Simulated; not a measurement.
# Single-point calculation, with input and output: MoTe2

- system: MoTe2 (P2₁/m, 12 atoms in the cell)
- method: DFT PBE+D3(BJ), scalar-relativistic, plane waves, PAW, no spin polarisation

The structure derives from an entry of the Crystallography Open Database. Figures and captions count atoms from 1; the log counts them from 0 in places.

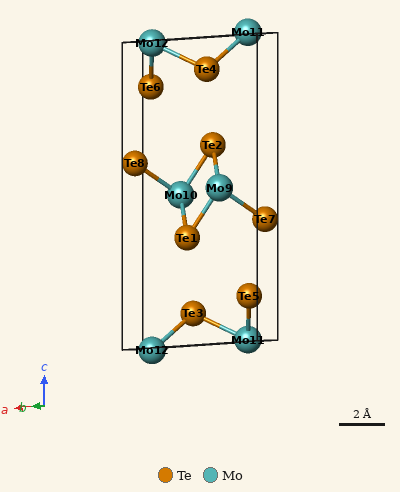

Fig. 1: The structure as given in the input (ball-and-stick view of the cell of the calculation, seen at an oblique angle; atoms are numbered from 1 in the order of the input). An atom can appear more than once, as a periodic image.

Summary

```tsv
quantity	value
outcome	converged
space group (tolerance 0.01 Å)	P2₁/m (11)
electrons treated	184
free energy	−75672.9830 eV
Fermi energy	12.492 eV
gap on the k-point mesh	none (metallic)
pressure	−0.79 GPa
largest force (length of the vector)	0.174 eV/Å
hardware	4 threads of AMD EPYC (Zen 5), 32 GiB of memory available, shared host
wall time	3.7 s (CPU time 14 s)
peak memory	1.4 GiB
```

Input
```yaml
crystal:
  lattice:
    - [6.33, 0.0, 0.0]
    - [0.0, 3.469, 0.0]
    - [-0.94679, 0.0, 13.82762]
  atoms:
    - { symbol: Te, position: [0.5568, 0.75, 0.3516] }
    - { symbol: Te, position: [0.4432, 0.25, 0.6484] }
    - { symbol: Te, position: [0.5888, 0.25, 0.1045] }
    - { symbol: Te, position: [0.4112, 0.75, 0.8955] }
    - { symbol: Te, position: [0.097, 0.75, 0.1486] }
    - { symbol: Te, position: [0.903, 0.25, 0.8514] }
    - { symbol: Te, position: [0.0563, 0.25, 0.3955] }
    - { symbol: Te, position: [0.9437, 0.75, 0.6045] }
    - { symbol: Mo, position: [0.3181, 0.75, 0.5066] }
    - { symbol: Mo, position: [0.6819, 0.25, 0.4934] }
    - { symbol: Mo, position: [0.1833, 0.25, 0.0074] }
    - { symbol: Mo, position: [0.8167, 0.75, 0.9926] }
basis:
  ecutwfc: 420
kpoints:
  mp_grid: { grid: [4, 6, 2] }
hamiltonian:
  xc: pbe
  dispersion: d3bj
scf:
  occupations: { method: gaussian, width: 0.1 }
output:
  forces: true
  stress: true
  eigenvalues: true
```

Run as:
```bash
dft run input.yaml --threads 4 --pin off --max-ram 10240MiB --backend cpu --events-out ev --progress --plain --runs-dir out
```

What the program printed
```
Engine: dft, x86_64-unknown-linux-gnu
Pseudopotentials: kind: paw
Pseudopotential: Te, paw, valence charge 16, recommended cutoff 420 eV (normal), Te.paw
Pseudopotential: Mo, paw, valence charge 14, recommended cutoff 420 eV (normal), Mo.paw
Functional definition: PBE
  parameter kappa = 0.804
  parameter beta = 0.06672455060314922
  exchange = pbe_x(kappa = kappa, mu = beta*pi^2/3)
  correlation = pbe_c(beta = beta)
Crystal: 12 atoms, lattice volume = 303.638 Å³
Basis set: ecut = 420 eV, 5919 PW (Γ), exchange–correlation on 90×48×192 points (8 copies of the dense FFT grid, shifted against one another)
Bands: 111, of which v1, the nominal top of the filled ones, is band 92 counted from 1 (91 counted from 0)
Symmetry: 4 space group operations
Space group: P21/m (ITA 11), of the structure as read, at distance tolerance 6.7e-5 Å
k-points: 24 of 48
Non-local potential: Te, projectors of the file, l = 0: 2, l = 1: 2, l = 2: 2, l = 3: 2
Non-local potential: Mo, projectors of the file, l = 0: 3, l = 1: 2, l = 2: 2, l = 3: 1
PAW form: soft (Blöchl's): semilocal exchange-correlation on the pseudo side does not see the compensation charge
PAW one-centre angular grid: Te, 590 points (default); XC on 64 Gauss nodes
PAW one-centre angular grid: Mo, 590 points (default); XC on 64 Gauss nodes
Initial density: superposition of atomic densities (neutral atoms: chi_scale 0, normalization atom), corrected by the library's trained network
Initial wavefunctions: pseudopotential atomic-orbital guess
Functional: x = pbe(κ = 0.804, μ = 0.2195149727645171), c = pbe(β = 0.06672455060314922)
SCF iter   1: F=—  HF=-75672.972539 eV  |F-HF|=—  |Δ(HF+E_count)|=         —  Δρ=4.63e-3  dr2=7.82e-2  ethr=1.77e-3  ⟨swp⟩=6.5  Hψ=9924  notcnv=0  defer=6
preconditioner: auto → LDOS  [metal: Δε(μ)=0.022 eV  Ē_g=7.241 eV  σ=0.100 eV  W_gap=0.12  n_scr=82 (ndim 8)  ℏωp=18.1 eV  f_vac=0.028  D(μ)=4.42/eV (n_scr^D=16)  β→1.0]
SCF iter   2: F=—  HF=-75672.993466 eV  |F-HF|=—  |Δ(HF+E_count)|=   2.09e-2  Δρ=2.92e-3  dr2=9.85e-2  ethr=4.25e-5  ⟨swp⟩=2.0  Hψ=3925  notcnv=0  defer=25
SCF iter   3: F=—  HF=-75672.984051 eV  |F-HF|=—  |Δ(HF+E_count)|=   9.42e-3  Δρ=9.31e-4  dr2=9.13e-3  ethr=4.25e-5  ⟨swp⟩=2.0  Hψ=3047  notcnv=0  defer=25
SCF iter   4: F=—  HF=-75672.983069 eV  |F-HF|=—  |Δ(HF+E_count)|=   9.81e-4  Δρ=1.85e-4  dr2=2.31e-4  ethr=4.96e-6  ⟨swp⟩=2.0  Hψ=2974  notcnv=0  defer=25
SCF iter   5: F=—  HF=-75672.983028 eV  |F-HF|=—  |Δ(HF+E_count)|=   4.09e-5  Δρ=3.50e-5  dr2=9.68e-6  ethr=1.26e-7  ⟨swp⟩=2.0  Hψ=3467  notcnv=0  defer=25
SCF iter   6: F=—  HF=-75672.983037 eV  |F-HF|=—  |Δ(HF+E_count)|=   8.49e-6  Δρ=1.02e-5  dr2=4.76e-7  ethr=5.26e-9  ⟨swp⟩=2.0  Hψ=4581  notcnv=0  defer=17
SCF iter   7: F=-75672.983037 eV  HF=-75672.983037 eV  |F-HF|=8.61e-9  |Δ(HF+E_count)|=   1.40e-7  Δρ=3.07e-6  dr2=3.47e-8  ethr=5.43e-11  ⟨swp⟩=10.9  Hψ=12303  notcnv=0
SCF 1 converged in 7 iterations: F = -75672.983037 eV  dr2 = 3.47e-8
  greatest PAW one-centre occupation: 0.998 electrons in one spin orbital (limit 2), on the Mo atom at site 11 (counted from 0), in its partial waves of l = 0
SCF converged after 7 iterations
Free energy (F): -75672.983037 eV
Harris-Foulkes:  -75672.983037 eV  (|F-HF|=8.61e-9)
Internal energy: -75672.960244 eV  (E = F + TS)
E sigma→0 (E₀):  -75672.971640 eV
Entropy (-TS):   -0.022793 eV (-1.899 meV/atom)
Fermi energy:    12.492291 eV
--- Per-component energies (eV) ---
  E_band       = -2329.371186
  E_kinetic    = 3217.644366
  E_local      = -15192.916965  (includes V_loc(G=0)·N_el)
  E_nonlocal   = -1906.641485
  E_hartree    = 8463.183914
  E_xc         = -1731.671984
  E_vxc        = -1754.010955  (∫ρ·V_xc dr)
  E_paw        = -50107.119731  (= ΣΔE_a)
  E_vpaw       = -3619.810448  (= ΣTr[D̂ρ^β])
  E_aug_tail   = -0.001293  (compensation charges beyond the density's cutoff)
  E_ewald      = -18409.083121
  E_disp       = -6.353945  (pairwise vdW)
  E_smearing   = -0.022793  (= −TS)
  E_closure    = -0.000000  (closes the sum)
  Σ components = -75672.983037   (vs F -75672.983037, Δ=0.00e0)
--- Forces (eV/Å), atoms counted from 1 ---
  atom   1  Te     0.02276159     0.00000000    -0.10341778
  atom   2  Te    -0.02276159     0.00000000     0.10341778
  atom   3  Te    -0.04734357     0.00000000     0.03282347
  atom   4  Te     0.04734357     0.00000000    -0.03282347
  atom   5  Te     0.01552029     0.00000000     0.14771593
  atom   6  Te    -0.01552029     0.00000000    -0.14771593
  atom   7  Te    -0.06814017     0.00000000    -0.07272422
  atom   8  Te     0.06814017     0.00000000     0.07272422
  atom   9  Mo     0.17122537     0.00000000    -0.02806704
  atom  10  Mo    -0.17122537     0.00000000     0.02806704
  atom  11  Mo    -0.08710780     0.00000000    -0.03877604
  atom  12  Mo     0.08710780     0.00000000     0.03877604
  max |Σ_I F_I| component: 1.39e-17 eV/Å
--- Stress (GPa, compression-positive) ---
       -0.657518       0.000000       0.073482
        0.000000      -0.906108       0.000000
        0.073483       0.000000      -0.814580
  P = ⅓ Tr σ = -0.7927 GPa (-7.927 kbar)
--- Band table (eV; the first three rows and the last of 24) ---
  k-point 0: bands = ["-48.5839", "-48.5556", "-48.5273", "-48.4977", "-24.5551", "-24.5483", "-24.5388", "-24.5383", "-24.5211", "-24.5139", "-24.5114", "-24.5050", "-24.5034", "-24.5027", "-24.4967", "-24.4830", "-24.4770", "-24.4752", "-24.4728", "-24.4702", "-24.4627", "-24.4488", "-24.4486", "-24.4445", "-24.4401", "-24.4377", "-24.4307", "-24.4285", "-24.4109", "-24.4071", "-24.4025", "-24.3936", "-24.3915", "-24.3902", "-24.3630", "-24.3595", "-24.3522", "-24.3511", "-24.3438", "-24.3399", "-24.3200", "-24.3125", "-24.3046", "-24.3004", "-22.8270", "-22.8019", "-22.7411", "-22.7244", "-22.7148", "-22.6959", "-22.5868", "-22.5650", "-22.5571", "-22.5324", "-22.4123", "-22.3805", "-0.6963", "-0.3754", "0.2132", "0.7347", "1.1665", "1.3607", "1.3650", "1.6100", "6.5494", "6.7199", "6.8553", "7.4050", "7.8523", "8.0107", "8.2546", "8.4040", "9.0111", "9.9010", "9.9161", "9.9926", "10.0040", "10.0464", "10.1694", "10.4915", "10.6680", "10.6853", "11.0835", "11.2325", "11.5652", "11.7738", "11.8840", "12.0027", "12.0742", "12.3877", "12.5971", "12.6224", "12.9376", "13.1853", "13.4060", "13.5032", "13.6120", "14.2755", "14.5177", "14.5384", "14.7422", "15.1879", "15.4776", "15.4875", "15.6618", "15.8037", "15.9455", "16.1043", "17.0450", "17.1763", "17.5729"]
  k-point 1: bands = ["-48.5839", "-48.5556", "-48.5273", "-48.4977", "-24.5551", "-24.5483", "-24.5388", "-24.5383", "-24.5211", "-24.5139", "-24.5114", "-24.5050", "-24.5034", "-24.5027", "-24.4967", "-24.4830", "-24.4770", "-24.4752", "-24.4728", "-24.4702", "-24.4626", "-24.4488", "-24.4486", "-24.4445", "-24.4401", "-24.4377", "-24.4307", "-24.4285", "-24.4109", "-24.4071", "-24.4025", "-24.3936", "-24.3915", "-24.3902", "-24.3630", "-24.3595", "-24.3522", "-24.3511", "-24.3438", "-24.3399", "-24.3200", "-24.3125", "-24.3046", "-24.3004", "-22.8270", "-22.8019", "-22.7411", "-22.7244", "-22.7148", "-22.6959", "-22.5868", "-22.5650", "-22.5571", "-22.5324", "-22.4123", "-22.3805", "-0.5899", "-0.5537", "0.4960", "0.5238", "1.1889", "1.2029", "1.5437", "1.5631", "6.6505", "6.7006", "7.1366", "7.1743", "7.5767", "7.7032", "8.3965", "8.6092", "9.4689", "9.6145", "9.9335", "9.9558", "10.0088", "10.0419", "10.2761", "10.3251", "10.6257", "10.7871", "11.0457", "11.1401", "11.7002", "11.7349", "11.8103", "11.8647", "12.4372", "12.4742", "12.4874", "12.4905", "12.9521", "13.0655", "13.4245", "13.4880", "13.9891", "14.2130", "14.5219", "14.5963", "14.6056", "14.6218", "15.7440", "15.7492", "15.7658", "15.7926", "15.8594", "15.8635", "17.1988", "17.3616", "17.6139"]
  k-point 2: bands = ["-48.5787", "-48.5503", "-48.5296", "-48.5001", "-24.5506", "-24.5429", "-24.5407", "-24.5391", "-24.5165", "-24.5132", "-24.5082", "-24.5078", "-24.5054", "-24.5040", "-24.4955", "-24.4836", "-24.4789", "-24.4757", "-24.4734", "-24.4730", "-24.4613", "-24.4493", "-24.4428", "-24.4406", "-24.4389", "-24.4383", "-24.4332", "-24.4312", "-24.4051", "-24.4034", "-24.4015", "-24.3960", "-24.3943", "-24.3931", "-24.3640", "-24.3592", "-24.3539", "-24.3525", "-24.3433", "-24.3395", "-24.3197", "-24.3128", "-24.3040", "-24.3001", "-22.8222", "-22.7974", "-22.7750", "-22.7490", "-22.7086", "-22.6799", "-22.6174", "-22.5874", "-22.5476", "-22.5150", "-22.4155", "-22.3836", "-0.3850", "-0.0674", "0.4238", "0.9144", "1.3181", "1.4901", "1.5598", "1.7877", "6.8677", "7.0399", "7.1467", "7.5733", "7.9182", "8.3456", "8.3494", "8.4459", "8.8785", "9.2571", "9.3598", "9.5964", "9.7889", "9.8641", "9.9535", "10.1209", "10.5595", "10.5997", "10.6985", "11.0491", "11.1167", "11.1645", "11.4350", "11.4484", "11.8253", "11.8550", "12.2034", "12.2042", "12.5587", "12.7294", "13.6028", "13.6242", "13.8758", "14.2003", "14.3173", "14.3699", "14.5075", "14.5200", "14.6681", "14.8475", "15.2784", "15.5899", "15.6639", "15.8322", "17.3455", "17.4354", "18.3242"]
  k-point 23: bands = ["-48.5499", "-48.5499", "-48.5210", "-48.5210", "-24.5515", "-24.5515", "-24.5265", "-24.5265", "-24.5178", "-24.5178", "-24.5159", "-24.5159", "-24.4926", "-24.4926", "-24.4887", "-24.4887", "-24.4834", "-24.4834", "-24.4748", "-24.4748", "-24.4543", "-24.4543", "-24.4400", "-24.4400", "-24.4388", "-24.4388", "-24.4226", "-24.4226", "-24.4038", "-24.4038", "-24.4021", "-24.4021", "-24.3851", "-24.3851", "-24.3644", "-24.3644", "-24.3553", "-24.3553", "-24.3400", "-24.3400", "-24.3157", "-24.3157", "-24.3006", "-24.3006", "-22.8648", "-22.8648", "-22.8394", "-22.8394", "-22.6503", "-22.6503", "-22.6211", "-22.6211", "-22.4730", "-22.4730", "-22.4407", "-22.4407", "1.4338", "1.4338", "1.5347", "1.5347", "1.8075", "1.8075", "1.8729", "1.8729", "6.5281", "6.5281", "6.6039", "6.6039", "7.5354", "7.5354", "7.6554", "7.6554", "8.8508", "8.8508", "9.0871", "9.0871", "9.8149", "9.8149", "9.8938", "9.8938", "10.1379", "10.1379", "10.1989", "10.1989", "10.6178", "10.6178", "10.7056", "10.7056", "11.4441", "11.4441", "11.5283", "11.5283", "13.5269", "13.5269", "13.5478", "13.5478", "14.1485", "14.1485", "14.2505", "14.2505", "14.6714", "14.6714", "14.8129", "14.8129", "15.7841", "15.7841", "15.9211", "15.9211", "17.0155", "17.0155", "17.1952"]
```

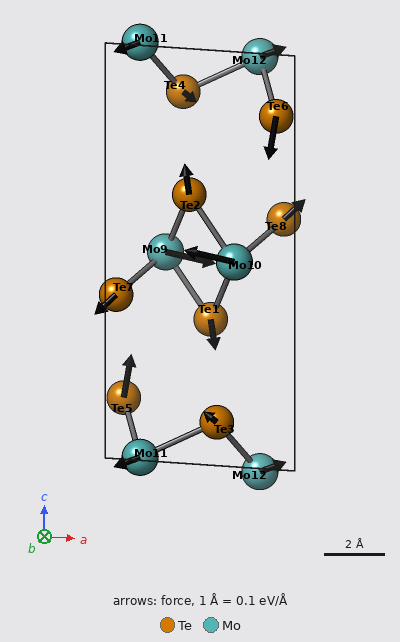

Fig. 2: Forces on the atoms as black arrows (ball-and-stick view of the cell of the calculation, along the b axis; atoms are numbered from 1 in the order of the input). The largest act on Mo9, Mo10 (0.17 eV/Å); Te5, Te6 (0.15 eV/Å); Te1, Te2 (0.11 eV/Å); Te7, Te8 (0.10 eV/Å), among others. The geometry is not a stationary point of this energy.

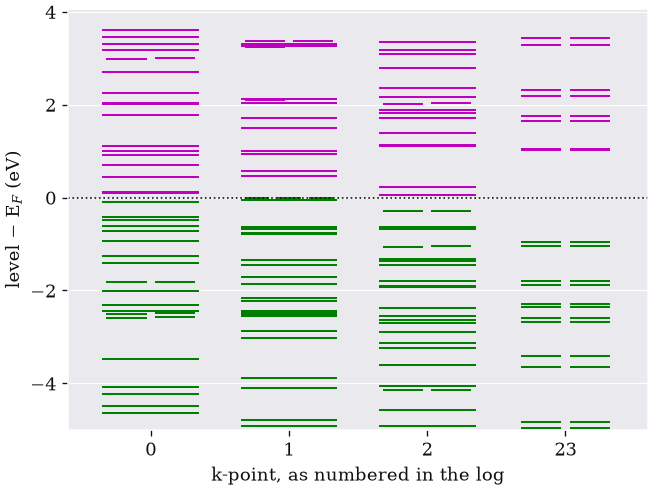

Fig. 3: Kohn–Sham levels near the Fermi level (dotted) at the few k-points that the log prints; levels within 0.02 eV of each other stand side by side. The system is metallic on the full mesh.
